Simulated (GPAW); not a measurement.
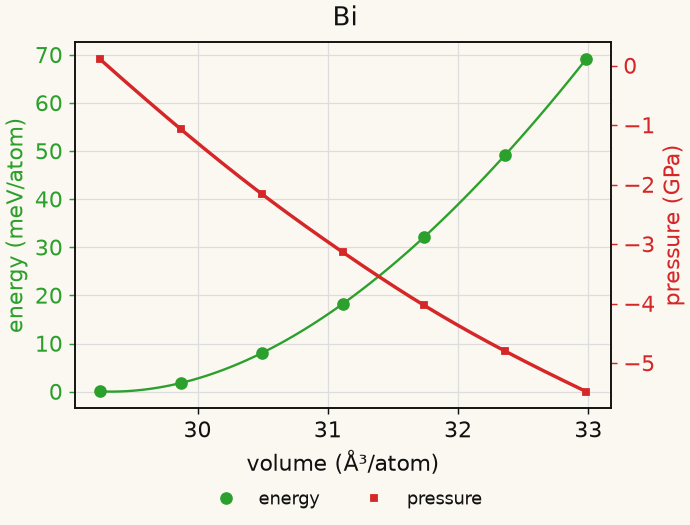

The plot gives the computed energy and pressure against volume for Bi, space group Im-3m (No. 229).

Cell as given: a = 3.432 Å, b = 3.432 Å, c = 3.432 Å, α = 109.47°, β = 109.47°, γ = 109.47°; 1 atom.

Computed with GPAW 26.7.0: PAW DFT in plane waves, on a grid or in atomic orbitals, no spin polarisation; energies at scaled volumes of the given cell, shape and fractions fixed, counted from the fit's minimum, third-order Birch-Murnaghan fit. Level: PBEsol with D3.

```json
{"setting": "k mesh", "value": "9×9×9"}
{"setting": "occupations", "value": "Fermi–Dirac"}
{"setting": "smearing width", "value": "0.05 eV"}
{"setting": "potentials", "value": "PAW data sets made by gpaw setup for the functional"}
{"setting": "wave cutoff", "value": "600 eV"}
{"setting": "program settings", "value": "basis pw"}
```

Give the fitted equation-of-state parameters.

A third-order Birch–Murnaghan fit gives V0 = 29.33 Å³/atom, B0 = 59.9 GPa and B′ = 4.3.

How does the pressure vary with volume?

It falls from 0.11 GPa at volume 29.25 Å³/atom to −5.48 GPa at 32.98 Å³/atom, and changes sign near 29.31 Å³/atom.

Keep in mind: the fit and the printed pressures don't fully agree, or the minimum lies near the end of the range; spin-orbit coupling left out, heavy elements.

The PBEsol+D3 equation of state behind this took 44 s on one thread of Arm Neoverse V2. The host was shared with other jobs, which can slow a run.
